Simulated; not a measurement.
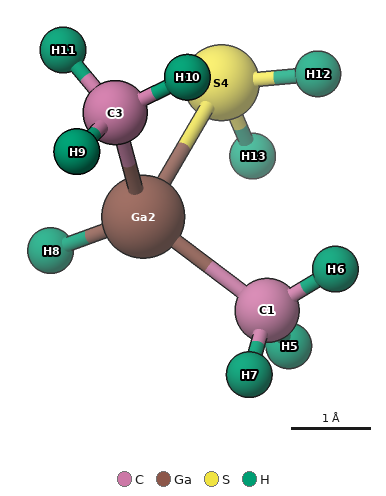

Fig. 1: The structure as given in the input (ball-and-stick view, seen at a tilt; atoms are numbered from 1 in the order of the input). Sticks mark near contacts. Bond lengths as drawn: C–Ga 1.98 to 1.99 Å, C–H 1.09 Å, Ga–H 1.58 Å, Ga–S 2.66 Å and H–S 1.34 Å.

**Molecular dynamics, with input and output: C2H9GaS (part 1 of 2)**

C2H9GaS, SMILES [CH3][GaH-]([CH3])[SH2+], computed with UKS revPBE-d4/6-31G*.

The geometry comes from this level: PBE0-D4/def2-TZVP. Figures and captions count atoms from 1; the log counts them from 0 in places.

The input
```yaml
crystal:
  periodic: [false, false, false]
  atoms:
    - {symbol: C, position_ang: [-0.504569, 1.600537, -0.566335]}
    - {symbol: Ga, position_ang: [-0.160222, -0.353161, -0.669572]}
    - {symbol: C, position_ang: [1.673158, -1.033325, -0.336092]}
    - {symbol: S, position_ang: [-1.188454, -1.039933, 1.686637]}
    - {symbol: H, position_ang: [-1.566708, 1.829677, -0.451918]}
    - {symbol: H, position_ang: [0.043566, 2.067777, 0.256066]}
    - {symbol: H, position_ang: [-0.169383, 2.079975, -1.491309]}
    - {symbol: H, position_ang: [-1.187050, -1.260914, -1.465178]}
    - {symbol: H, position_ang: [2.278554, -0.903163, -1.238317]}
    - {symbol: H, position_ang: [2.171967, -0.488324, 0.469342]}
    - {symbol: H, position_ang: [1.678365, -2.097800, -0.092273]}
    - {symbol: H, position_ang: [-0.685249, -0.021611, 2.404299]}
    - {symbol: H, position_ang: [-2.363574, -0.414434, 1.509449]}
basis:
  gaussian: {orbitals: "6-31G*"}
magnetization: {spin_polarized: true, initial_magnetization: 0}
hamiltonian: {xc: {name: revPBE}, dispersion: d4}
md: {timestep: 1 fs, n_steps: 30, ensemble: nvt_langevin, temperature: 700, initial_velocities: maxwell_boltzmann, friction: 0.01, seed: 203}
```

Launch command:
```bash
dft run in.yaml --threads 4 --pin off --events-out ev --progress --plain --max-ram 10444MiB
```

The program's output
```
Functional definition: revPBE
  name "revPBE"
  cite "Zhang & Yang, Phys. Rev. Lett. 80, 890 (1998) doi:10.1103/PhysRevLett.80.890"
  cite "Perdew, Burke & Ernzerhof, Phys. Rev. Lett. 77, 3865 (1996) doi:10.1103/PhysRevLett.77.3865"
  parameter kappa = 1.245
  parameter beta = 0.06672455060314922
  exchange = pbe_x(kappa = kappa, mu = beta*pi^2/3)
  correlation = pbe_c(beta = beta)
1348 factors; their error is unknown
mean field evaluation 1: about -65406.9547 eV, gradient 5.3e1 eV
mean field evaluation 2: about -65380.0204 eV, gradient 8.2e1 eV
mean field evaluation 4: about -65419.4798 eV, gradient 6.1e0 eV
mean field evaluation 8: about -65419.6651 eV, gradient 1.3e-1 eV
mean field evaluation 16: about -65419.6111 eV, gradient 3.5e-4 eV
mean field -65419.61109670 eV, -2404.1263647986 hartree, gradient 2.2e-5 eV, S^2 0.000000; 0 other end points of the search recorded, 0 dependent functions left out
the calculation of the forces begins
reference -65419.61115318 eV, -2404.1263668743 hartree; 34, 34 occupied and 68, 68 virtual orbitals, 1348 factors
md step     0: t =     0.00 fs  T =   646.2 K  F+E_penalty+E_count = -65420.35795417 eV  E_kin = 1.085784 eV  (31 SCF iters)
these checks for a lower state are left out or cut short: starts, cluster_reference, orbital_swaps, neighbouring_geometries, increment
1348 factors; their error is unknown
mean field -65419.50383229 eV, -2404.1224229043 hartree, gradient 1.9e-5 eV, S^2 0.000000; 0 other end points of the search recorded, 0 dependent functions left out
the calculation of the forces begins
reference -65419.50388894 eV, -2404.1224249861 hartree; 34, 34 occupied and 68, 68 virtual orbitals, 1348 factors
md step     1: t =     1.00 fs  T =   590.9 K  F+E_penalty+E_count = -65420.25326777 eV  E_kin = 0.992912 eV  (29 SCF iters, 5 dispersion substeps)
[... from here on the SCF iterations and repeated set-up lines of each step are left out, up to the last step ...]
md step     2: t =     2.00 fs  T =   514.3 K  F+E_penalty+E_count = -65420.05430180 eV  E_kin = 0.864150 eV  (30 SCF iters, 5 dispersion substeps)
md step     3: t =     3.00 fs  T =   429.4 K  F+E_penalty+E_count = -65419.94058166 eV  E_kin = 0.721546 eV  (30 SCF iters, 5 dispersion substeps)
md step     4: t =     4.00 fs  T =   448.2 K  F+E_penalty+E_count = -65419.93440446 eV  E_kin = 0.753173 eV  (30 SCF iters, 5 dispersion substeps)
md step     5: t =     5.00 fs  T =   439.2 K  F+E_penalty+E_count = -65419.97056121 eV  E_kin = 0.738050 eV  (30 SCF iters, 5 dispersion substeps)
md step     6: t =     6.00 fs  T =   441.8 K  F+E_penalty+E_count = -65419.98630912 eV  E_kin = 0.742341 eV  (30 SCF iters, 5 dispersion substeps)
md step     7: t =     7.00 fs  T =   397.2 K  F+E_penalty+E_count = -65419.94187986 eV  E_kin = 0.667510 eV  (30 SCF iters, 5 dispersion substeps)
md step     8: t =     8.00 fs  T =   353.2 K  F+E_penalty+E_count = -65419.86553669 eV  E_kin = 0.593550 eV  (30 SCF iters, 5 dispersion substeps)
md step     9: t =     9.00 fs  T =   371.9 K  F+E_penalty+E_count = -65419.84343054 eV  E_kin = 0.624950 eV  (30 SCF iters, 5 dispersion substeps)
md step    10: t =    10.00 fs  T =   402.4 K  F+E_penalty+E_count = -65419.92467214 eV  E_kin = 0.676162 eV  (30 SCF iters, 5 dispersion substeps)
md step    11: t =    11.00 fs  T =   453.6 K  F+E_penalty+E_count = -65419.99498338 eV  E_kin = 0.762266 eV  (30 SCF iters, 5 dispersion substeps)
md step    12: t =    12.00 fs  T =   421.7 K  F+E_penalty+E_count = -65419.93062362 eV  E_kin = 0.708543 eV  (30 SCF iters, 5 dispersion substeps)
md step    13: t =    13.00 fs  T =   396.7 K  F+E_penalty+E_count = -65419.81773855 eV  E_kin = 0.666540 eV  (30 SCF iters, 5 dispersion substeps)
md step    14: t =    14.00 fs  T =   346.5 K  F+E_penalty+E_count = -65419.73910322 eV  E_kin = 0.582248 eV  (30 SCF iters, 5 dispersion substeps)
md step    15: t =    15.00 fs  T =   340.2 K  F+E_penalty+E_count = -65419.69128994 eV  E_kin = 0.571612 eV  (30 SCF iters, 5 dispersion substeps)
md step    16: t =    16.00 fs  T =   315.1 K  F+E_penalty+E_count = -65419.66283805 eV  E_kin = 0.529516 eV  (30 SCF iters, 5 dispersion substeps)
md step    17: t =    17.00 fs  T =   337.0 K  F+E_penalty+E_count = -65419.66466608 eV  E_kin = 0.566273 eV  (30 SCF iters, 5 dispersion substeps)
md step    18: t =    18.00 fs  T =   401.3 K  F+E_penalty+E_count = -65419.68105554 eV  E_kin = 0.674253 eV  (30 SCF iters, 5 dispersion substeps)
md step    19: t =    19.00 fs  T =   390.8 K  F+E_penalty+E_count = -65419.68534826 eV  E_kin = 0.656683 eV  (30 SCF iters, 5 dispersion substeps)
md step    20: t =    20.00 fs  T =   393.0 K  F+E_penalty+E_count = -65419.72289155 eV  E_kin = 0.660369 eV  (31 SCF iters, 5 dispersion substeps)
md step    21: t =    21.00 fs  T =   501.3 K  F+E_penalty+E_count = -65419.82875655 eV  E_kin = 0.842310 eV  (30 SCF iters, 5 dispersion substeps)
md step    22: t =    22.00 fs  T =   540.1 K  F+E_penalty+E_count = -65419.89257602 eV  E_kin = 0.907501 eV  (30 SCF iters, 5 dispersion substeps)
md step    23: t =    23.00 fs  T =   535.1 K  F+E_penalty+E_count = -65419.85670352 eV  E_kin = 0.899180 eV  (30 SCF iters, 5 dispersion substeps)
md step    24: t =    24.00 fs  T =   518.2 K  F+E_penalty+E_count = -65419.82500570 eV  E_kin = 0.870800 eV  (30 SCF iters, 5 dispersion substeps)
md step    25: t =    25.00 fs  T =   549.2 K  F+E_penalty+E_count = -65419.82212656 eV  E_kin = 0.922897 eV  (30 SCF iters, 5 dispersion substeps)
md step    26: t =    26.00 fs  T =   482.6 K  F+E_penalty+E_count = -65419.81674064 eV  E_kin = 0.810951 eV  (30 SCF iters, 5 dispersion substeps)
md step    27: t =    27.00 fs  T =   466.7 K  F+E_penalty+E_count = -65419.78264639 eV  E_kin = 0.784165 eV  (30 SCF iters, 5 dispersion substeps)
md step    28: t =    28.00 fs  T =   457.7 K  F+E_penalty+E_count = -65419.74012405 eV  E_kin = 0.769160 eV  (30 SCF iters, 5 dispersion substeps)
md step    29: t =    29.00 fs  T =   461.2 K  F+E_penalty+E_count = -65419.71766559 eV  E_kin = 0.775060 eV  (30 SCF iters, 5 dispersion substeps)
these checks for a lower state are left out or cut short: starts, cluster_reference, orbital_swaps, neighbouring_geometries, increment
1348 factors; their error is unknown
mean field -65418.96724987 eV, -2404.1027038640 hartree, gradient 1.7e-5 eV, S^2 0.000000; 0 other end points of the search recorded, 0 dependent functions left out
the calculation of the forces begins
reference -65418.96730838 eV, -2404.1027060142 hartree; 34, 34 occupied and 68, 68 virtual orbitals, 1348 factors
1348 factors; their error is unknown
mean field evaluation 256: about -65419.0271 eV, gradient 4.8e-1 eV
mean field -65418.96724987 eV, -2404.1027038640 hartree, gradient 1.7e-5 eV, S^2 0.000000; 1 other end points of the search recorded, 0 dependent functions left out
the calculation of the forces begins
reference -65418.96730838 eV, -2404.1027060142 hartree; 34, 34 occupied and 68, 68 virtual orbitals, 1348 factors
md step    30: t =    30.00 fs  T =   459.9 K  F+E_penalty+E_count = -65419.72364069 eV  E_kin = 0.772867 eV  (32 SCF iters, 5 dispersion substeps)
```

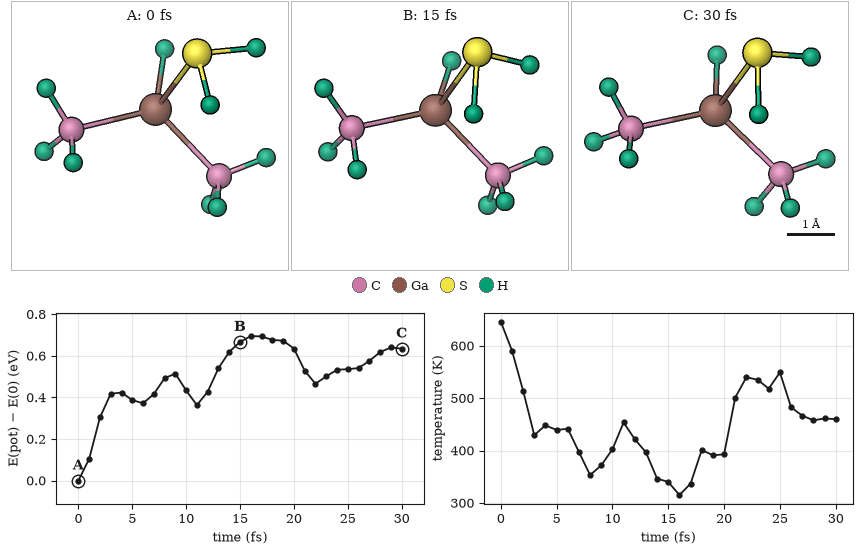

Fig. 2: Frames of the molecular dynamics (ball-and-stick, seen at a tilt) above the curves, on which the letters mark them. The trajectory kept here has 31 frames over 30 fs. The temperature starts at 646 K, ranges from 315 to 646 K and averages 447 K over the second half. The potential energy ends 0.634 eV above its first value. After an unweighted best fit of the last frame on the first, the root-mean-square displacement is 0.24 Å, and H12 has moved furthest (0.40 Å).

```
Total energy: -65419.72369920 eV, -2404.1305028642 hartree
Atom 0 at    -0.405879     1.637072    -0.612413 Å, force     0.155381     0.213698    -2.552180 eV/Å
Atom 1 at    -0.142118    -0.314894    -0.671988 Å, force    -0.060327    -0.557617    -0.613333 eV/Å
Atom 2 at     1.581951    -1.172163    -0.278153 Å, force     1.306335     0.386731     1.770858 eV/Å
Atom 3 at    -1.358764    -0.885146     1.679218 Å, force    -0.627746     0.870910    -0.685760 eV/Å
Atom 4 at    -1.416231     2.005441    -0.991339 Å, force     1.031936    -0.312472     0.365037 eV/Å
Atom 5 at    -0.021114     2.279639     0.143321 Å, force     0.107234     0.538052     1.530298 eV/Å
Atom 6 at     0.392046     1.875912    -1.429922 Å, force    -1.231404    -0.177359     0.460239 eV/Å
Atom 7 at    -1.037310    -1.153612    -1.729623 Å, force    -0.049427     0.211471     0.257179 eV/Å
Atom 8 at     2.301172    -1.396850    -1.074179 Å, force     0.264964     0.902589    -0.487258 eV/Å
Atom 9 at     2.132371    -0.758765     0.658181 Å, force    -0.454635    -0.107439    -1.453466 eV/Å
Atom 10 at     1.440192    -2.191704     0.025648 Å, force    -0.909940    -1.199387     0.540424 eV/Å
Atom 11 at    -0.518092     0.149066     1.999594 Å, force    -0.367505    -0.120392     0.048728 eV/Å
Atom 12 at    -2.293838    -0.046400     1.017061 Å, force     0.835135    -0.648784     0.819232 eV/Å
Dipole moment:    -0.145495     0.224283     0.463095 e Å
```

Trajectory as extended XYZ (Å, eV, eV/Å), 16 of the 31 frames kept, from step=0 to step=30
```
13
Properties=species:S:1:pos:R:3:forces:R:3 step=0 time_fs=0.0 energy=-65420.35795 temperature=646.2
C    -0.5046    1.6005   -0.5663    0.0034  -0.1972   0.0387
Ga   -0.1602   -0.3532   -0.6696    0.0533  -0.0038  -0.0830
C     1.6732   -1.0333   -0.3361   -0.1791   0.0560  -0.0070
S    -1.1885   -1.0399    1.6866    0.1520  -0.4979  -0.0838
H    -1.5667    1.8297   -0.4519   -0.3823   0.0764   0.0405
H     0.0436    2.0678    0.2561    0.1951   0.1645   0.2898
H    -0.1694    2.0800   -1.4913    0.1195   0.1500  -0.3225
H    -1.1870   -1.2609   -1.4652   -0.1322  -0.1089  -0.0827
H     2.2786   -0.9032   -1.2383    0.2058   0.0496  -0.3162
H     2.1720   -0.4883    0.4693    0.1717   0.1934   0.2814
H     1.6784   -2.0978   -0.0923   -0.0173  -0.3723   0.0864
H    -0.6852   -0.0216    2.4043    0.1698   0.3090   0.2174
H    -2.3636   -0.4144    1.5094   -0.3596   0.1812  -0.0590
13
Properties=species:S:1:pos:R:3:forces:R:3 step=2 time_fs=2.0 energy=-65420.05430 temperature=514.3
C    -0.4978    1.5912   -0.5773    0.9958  -0.3995   2.1594
Ga   -0.1565   -0.3531   -0.6675   -0.0304  -0.0446  -0.1086
C     1.6528   -1.0259   -0.3223    1.1962  -2.6168  -1.5641
S    -1.2003   -1.0383    1.6859   -0.2447  -0.0456  -0.1363
H    -1.5364    1.8024   -0.4720   -1.3529   0.3078   0.1275
H     0.0522    2.1019    0.2613   -0.3509  -0.4188  -0.1750
H    -0.1441    2.1005   -1.4219    0.5977   0.8114  -1.9753
H    -1.1935   -1.1973   -1.4904   -0.2210  -0.2477  -0.1681
H     2.2638   -0.9804   -1.3277   -0.7647   0.3436   1.5872
H     2.1640   -0.4849    0.4695    0.4630   0.3303   0.2023
H     1.7478   -2.1810   -0.0829   -0.4619   1.8821  -0.1698
H    -0.6101   -0.0112    2.3409   -0.0314   0.1472   0.0873
H    -2.3531   -0.3448    1.4404    0.2054  -0.0494   0.1335
13
Properties=species:S:1:pos:R:3:forces:R:3 step=4 time_fs=4.0 energy=-65419.93440 temperature=448.2
C    -0.4832    1.5815   -0.5826    0.8062   0.9520   1.0278
Ga   -0.1522   -0.3521   -0.6654   -0.3082  -0.2660  -0.3413
C     1.6362   -1.0271   -0.3125    2.0291  -2.9162  -1.5065
S    -1.2126   -1.0366    1.6858   -0.3350   0.8279  -0.0259
H    -1.5467    1.7934   -0.4990   -0.5591   0.1665   0.0233
H     0.0415    2.1122    0.2639   -0.3985  -0.5215  -0.1231
H    -0.1008    2.1597   -1.4288   -0.0054  -0.1610  -0.6805
H    -1.2171   -1.1447   -1.5313   -0.0609  -0.1897  -0.0498
H     2.2300   -1.0366   -1.3545   -0.8258   0.6718   1.9135
H     2.1767   -0.4797    0.4761    0.2640   0.1966  -0.2796
H     1.8054   -2.1843   -0.0721   -0.8401   1.9593  -0.0888
H    -0.5281    0.0122    2.2771   -0.4550  -0.3817  -0.2072
H    -2.3396   -0.2765    1.3746    0.6887  -0.3380   0.3380
13
Properties=species:S:1:pos:R:3:forces:R:3 step=6 time_fs=6.0 energy=-65419.98631 temperature=441.8
C    -0.4691    1.5737   -0.5839   -0.1327   2.0211  -0.6373
Ga   -0.1484   -0.3500   -0.6633   -0.5952  -0.5695  -0.6112
C     1.6271   -1.0383   -0.3084    1.8212  -1.4519  -0.2540
S    -1.2247   -1.0333    1.6881   -0.3458   1.0338  -0.1507
H    -1.5711    1.7999   -0.5282    0.5719  -0.1008  -0.0935
H     0.0060    2.0967    0.2640   -0.0178  -0.1598   0.3718
H    -0.0587    2.2106   -1.4620   -0.5880  -1.1655   0.7095
H    -1.2488   -1.0987   -1.5737    0.1847  -0.0869   0.1395
H     2.1771   -1.0620   -1.2990   -0.1042   0.8503   0.5871
H     2.1967   -0.4734    0.4725   -0.0963   0.0650  -0.6487
H     1.8372   -2.1199   -0.0646   -0.9185   0.4410   0.2977
H    -0.4678    0.0169    2.1886   -0.5351  -0.4287  -0.1424
H    -2.3072   -0.2230    1.3189    0.7559  -0.4480   0.4321
```

The run behind this (13 atoms in its input) needed 54 s of wall time on 4 threads of Arm Neoverse V2. The host was shared, so the time is rough. The program was a development build.
